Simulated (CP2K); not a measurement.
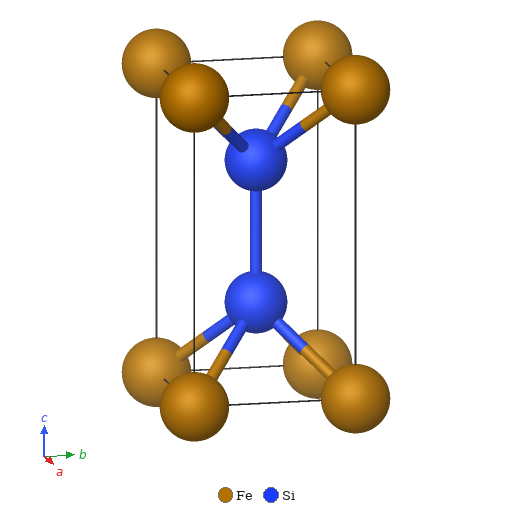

System: FeSi₂, space group P4/mmm (No. 123). The picture shows the conventional cell.

Starting cell:
```xyz
3
Lattice="2.6840 0.0000 0.0000 0.0000 2.6840 0.0000 0.0000 0.0000 5.1280" Properties=species:S:1:pos:R:3 pbc="T T T"
Fe    0.0000    0.0000    0.0000
Si    1.3420    1.3420    3.7434
Si    1.3420    1.3420    1.3846
```

Calculation (CP2K 2026.2): DFT in Gaussian orbitals with a plane-wave density, collinear spins; energies at scaled volumes of the given cell, shape and fractions fixed, counted from the fit's minimum, third-order Birch-Murnaghan fit. Level: PBEsol, collinear spin.

k mesh 10×10×5; occupations Fermi–Dirac; smearing width 0.05 eV; potentials GTH PBE with UZH TZVP basis; density cutoff 6803 eV; program settings ngrids 5, basis sets Fe TZVP-MOLOPT-PBE-GTH-q16, basis sets Si TZVP-MOLOPT-PBE-GTH-q4, cutoff ry 500 Ry, rel cutoff ry 60 Ry.

Predict the energy and pressure against volume. The volume takes the values 11.57, 11.82, 12.07, 12.31, 12.56, 12.81, 13.05 Å³/atom.

A third-order Birch–Murnaghan fit gives V0 = 12.33 Å³/atom, B0 = 198 GPa and B′ = 5.3. The energy is 33.02 meV/atom at volume 11.57 Å³/atom and 23.00 meV/atom at 13.05 Å³/atom; the lowest computed point is at volume 12.31 Å³/atom (0.14 meV/atom). The pressure falls from 14.76 GPa at volume 11.57 Å³/atom to −9.76 GPa at 13.05 Å³/atom, and changes sign near 12.34 Å³/atom.

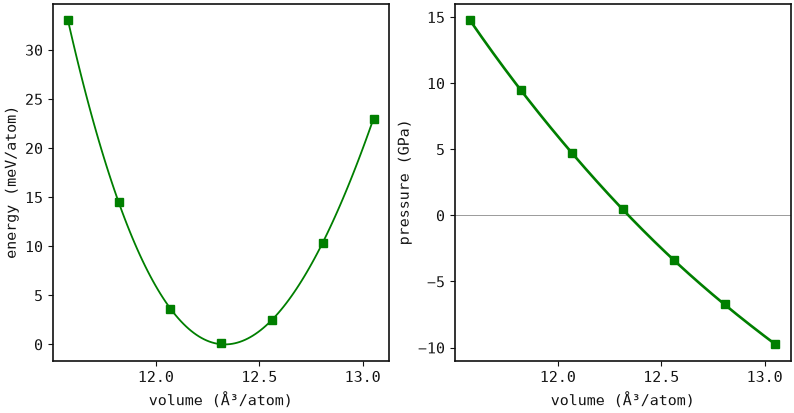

Caveats: shape and atomic fractions are frozen while scaling, which makes layered, chain and framework solids too stiff.

Timing: the PBEsol equation of state behind this (3 atoms in its input) took 14 min on one thread of Arm Neoverse V2. The host was shared, so the time is rough.
